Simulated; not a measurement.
# Phonons of Si

Si (space group Fd3̄m, No. 227), a = 5.444 Å. The plot shows phonons computed with r²SCAN from displaced atoms in supercells that cover a 6 × 6 × 6 mesh of wavevectors, at the computed lattice constants. The density of states is smoothed a little.

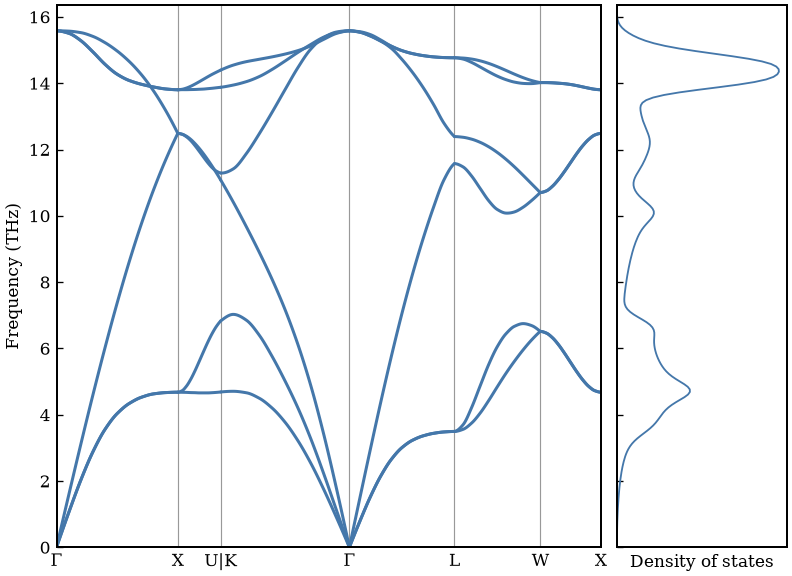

With two atoms in the primitive cell there are six branches, three of them acoustic. On the lines shown the spectrum ends at 15.58 THz, at Γ. At 300 K the thermal energy kT corresponds to 6.25 THz; the harmonic heat capacity then reaches 79 % of the classical 3R per mole of atoms.

| point | frequencies (THz) |
| --- | --- |
| Γ | 0.00 (3×), 15.58 (3×) |
| X | 4.68 (2×), 12.49 (2×), 13.80 (2×) |
| U, K | 4.69, 6.83, 11.08, 11.29, 13.88, 14.40 |
| L | 3.50 (2×), 11.57, 12.39, 14.77 (2×) |
| W | 6.51 (2×), 10.70 (2×), 14.02 (2×) |

The crystal structure behind this run, an ordinary form of Si, was measured under non-ambient conditions.

Run time: 31 min on 8 threads of Intel Xeon at 2.70GHz, shared host (finite-displacement phonons and thermal conductivity, r2SCAN, Si, 2 atoms in the unit cell, k-mesh 6×6×6, cutoff 500 eV, q-mesh 6×6×6, third-order supercell 3×3×3, dense mesh 19×19×19).
